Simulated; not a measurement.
**CoO: 6 runs along one coordinate**

System: CoO (I4/mmm, 2 atoms in the cell).
Method: Kohn-Sham DFT of a periodic cell, PBE, built-in PAW, spin-polarised.

The 6 runs differ only in the geometry, by an even scaling of the cell at fixed fractional positions. The structure derives from an entry of the Crystallography Open Database.

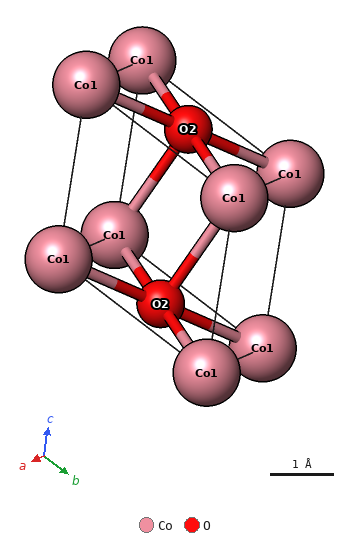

Figure 1. The structure of run 4 (ball-and-stick view of the cell of the calculation, seen slightly off an axis; atoms are numbered from 1 in the order of the input).

**Input of run 4**
```yaml
crystal:
  lattice:
    - [-1.517987046, 1.517987046, 2.1212032261]
    - [1.517987046, -1.517987046, 2.1212032261]
    - [1.517987046, 1.517987046, -2.1212032261]
  atoms:
    - { symbol: Co, position: [0.0, 0.0, 0.0], spin: 2.0 }
    - { symbol: O, position: [0.5, 0.5, 0.0] }
hamiltonian:
  xc: pbe
  pseudopotentials: { kind: paw }
magnetization:
  spin_polarized: true
kpoints:
  mp_grid: { grid: [12, 12, 12] }
scf:
  occupations: { method: fermi_dirac, width: 0.05 }
output:
  forces: true
  stress: true
  eigenvalues: true
```

Command:
```bash
dft run input.yaml --threads 2 --pin off --max-ram 5632MiB --backend cpu --events-out ev --progress --plain --runs-dir out
```

Run 3 differs from it as follows:
```diff
-    - [-1.517987046, 1.517987046, 2.1212032261]
-    - [1.517987046, -1.517987046, 2.1212032261]
-    - [1.517987046, 1.517987046, -2.1212032261]
+    - [-1.4978788897, 1.4978788897, 2.0931045106]
+    - [1.4978788897, -1.4978788897, 2.0931045106]
+    - [1.4978788897, 1.4978788897, -2.0931045106]
```

**Results, with one run withheld**

| run | volume per atom (Å³) | free energy per atom, from the lowest run given (meV) | pressure (GPa) |
| --- | --- | --- | --- |
| 1 | 9.009 | 17.03 | 10.60 |
| 2 | 9.201 | 6.45 | 7.09 |
| 3 | 9.392 | ? | ? |
| 4 | 9.776 | 0.00 | −3.27 |
| 5 | 9.967 | 5.79 | −6.33 |
| 6 | 10.159 | 15.06 | −9.14 |

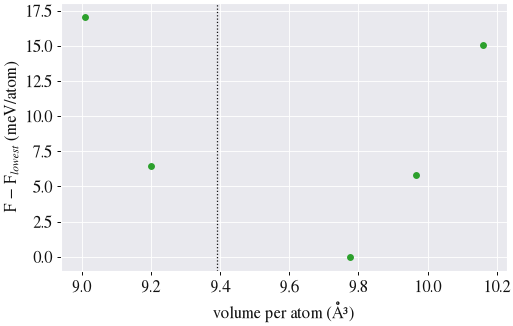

Figure 2. Free energy per atom of the runs given; the dotted line marks run 3.

Fit the runs given and predict run 3.

A cubic polynomial in V^(−2/3) (the Birch–Murnaghan form), fitted to the 5 runs given, misses them by at most 0.06 meV per atom. With x = V^(−2/3) − 0.22131 Å⁻², it reads F = −1.8533 − 129.81 x + 2.2948e+05 x² − 1.3934e+06 x³ (meV per atom). At run 3 it gives 0.21 meV per atom, and the run itself gives 0.12. The slope of the fit gives a pressure −dF/dV of 3.46 GPa there, and the run prints 3.51 GPa. The fit has its minimum at 9.587 Å³ per atom, where V d²F/dV² gives 167 GPa. Cell shape and fractional positions are held, so this is the stiffness under even scaling; the relaxed bulk modulus wasn't computed.

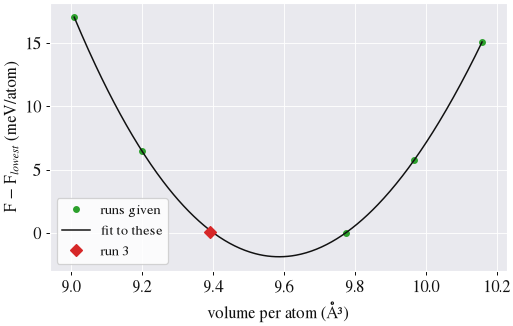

Figure 3. The fit and the withheld run.

**Output, shortened to warnings, some set-up lines, iterations and results (run 3)**
```
Basis set: ecut = 420 eV, 339 PW (Γ), exchange–correlation on 40×40×40 points (8 copies of the dense FFT grid, shifted against one another)
Symmetry: 16 space group operations
k-points: 163 of 1728
Initial density: superposition of atomic densities (chi_scale 0.1, normalization cell, long waves kept (reshape's long-wave potential 0.00 eV rms))
[...]
SCF iter   1: F=—  HF=-5691.068087 eV  |F-HF|=—  |Δ(HF+E_count)|=         —  Δρ=1.15e-1 (↑1.15e-1 ↓9.71e-2)  dr2=5.67e0  dr2_m=1.54e-1  M=2.105 μB ∫|m|=2.105 μB  β_m=0.30  …
SCF iter   2: F=—  HF=-5691.767315 eV  |F-HF|=—  |Δ(HF+E_count)|=   6.99e-1  Δρ=8.15e-2 (↑8.15e-2 ↓5.82e-2)  dr2=6.10e-1  dr2_m=6.67e-1  M=2.554 μB ∫|m|=2.555 μB  β_m=0.38  …
SCF iter   3: F=—  HF=-5692.083040 eV  |F-HF|=—  |Δ(HF+E_count)|=   3.16e-1  Δρ=7.17e-2 (↑5.77e-2 ↓7.17e-2)  dr2=6.99e-2  dr2_m=6.73e-1  M=2.847 μB ∫|m|=2.850 μB  β_m=0.50  …
SCF iter   4: F=—  HF=-5691.946127 eV  |F-HF|=—  |Δ(HF+E_count)|=         —  Δρ=2.12e-2 (↑1.11e-2 ↓2.12e-2)  dr2=1.30e-1  dr2_m=8.42e-3  M=2.622 μB ∫|m|=2.628 μB  β_m=0.69  …
SCF iter   5: F=—  HF=-5692.050642 eV  |F-HF|=—  |Δ(HF+E_count)|=   1.05e-1  Δρ=3.99e-2 (↑2.36e-2 ↓3.99e-2)  dr2=2.08e-1  dr2_m=1.16e-1  M=2.886 μB ∫|m|=2.895 μB  β_m=0.49  …
[... 5 lines ...]
SCF iter  11: F=—  HF=-5692.112223 eV  |F-HF|=—  |Δ(HF+E_count)|=   1.11e-4  Δρ=3.36e-4 (↑3.36e-4 ↓2.87e-4)  dr2=1.18e-6  dr2_m=1.55e-5  M=2.865 μB ∫|m|=2.879 μB  β_m=0.93  …
SCF iter  12: F=—  HF=-5692.112223 eV  |F-HF|=—  |Δ(HF+E_count)|=   3.54e-7  Δρ=1.20e-4 (↑1.09e-4 ↓1.20e-4)  dr2=2.23e-7  dr2_m=2.02e-6  M=2.864 μB ∫|m|=2.878 μB  β_m=0.97  …
SCF iter  13: F=—  HF=-5692.112224 eV  |F-HF|=—  |Δ(HF+E_count)|=   6.49e-7  Δρ=4.92e-5 (↑4.92e-5 ↓3.95e-5)  dr2=4.60e-8  dr2_m=2.98e-7  M=2.864 μB ∫|m|=2.878 μB  β_m=0.96  …
SCF iter  14: F=-5692.112224 eV  HF=-5692.112224 eV  |F-HF|=2.91e-9  |Δ(HF+E_count)|=   2.38e-9  Δρ=7.15e-6 (↑3.36e-6 ↓7.15e-6)  dr2=4.07e-9  dr2_m=3.87e-9  M=2.864 μB …
SCF 1 converged in 14 iterations: F = -5692.112224 eV  dr2 = 4.07e-9
SCF converged after 14 iterations
Magnetization: 2.8636 μB (12.9318 up, 10.0682 down)
Absolute magnetization: 2.8779 μB (∫|ρ↑−ρ↓|, with the PAW one-centre terms)
Spin contamination: 0.0090 ħ² per cell (⟨S²⟩ above its minimum at these occupations)
Per-site moments (μB) at R_I (Å): [(2.4341345155753684, 0.8634056106225001), (0.30290534984356926, 0.8634056106225001)]
Free energy (F): -5692.112224 eV
Harris-Foulkes:  -5692.112224 eV  (|F-HF|=2.91e-9)
Internal energy: -5692.077990 eV  (E = F + TS)
E sigma→0 (E₀):  -5692.095107 eV
Entropy (-TS):   -0.034234 eV (-17.117 meV/atom)
Fermi energy:    14.466216 eV
--- Per-component energies (eV) ---
  E_band       = -293.651369
  E_kinetic    = 618.683682
  E_local      = -3391.707832  (includes V_loc(G=0)·N_el)
  E_nonlocal   = 514.420077
  E_hartree    = 1394.246153
  E_xc         = -228.969095
  E_vxc        = -294.294897  (∫ρ·V_xc dr)
  E_paw        = -1677.153328  (= ΣΔE_a)
  E_vpaw       = -529.249536  (= ΣTr[D̂ρ^β])
  E_aug_tail   = 0.002427  (compensation charges beyond the density's cutoff)
  E_ewald      = -2921.600074
  E_smearing   = -0.034234  (= −TS)
  E_closure    = 0.000000  (closes the sum)
  Σ components = -5692.112224   (vs F -5692.112224, Δ=0.00e0)
--- Forces (eV/Å), atoms counted from 1 ---
  atom   1  Co    -0.00000000     0.00000000     0.00000000
  atom   2  O      0.00000000    -0.00000000     0.00000000
  max |Σ_I F_I| component: 2.32e-29 eV/Å
--- Stress (GPa, compression-positive) ---
        3.413307       0.000000       0.000000
        0.000000       3.413307      -0.000000
        0.000000      -0.000000       3.699539
  P = ⅓ Tr σ = 3.5087 GPa (35.087 kbar)
```

Time and hardware: 6 timed runs behind this (PBE single point; inputs of 2 atoms) took 5.8 to 7.6 s of wall time each (median 6.3 s), on 2 threads of Intel Xeon Platinum 8375C (Ice Lake). The hosts were shared, so the times are rough. The program was a development build.
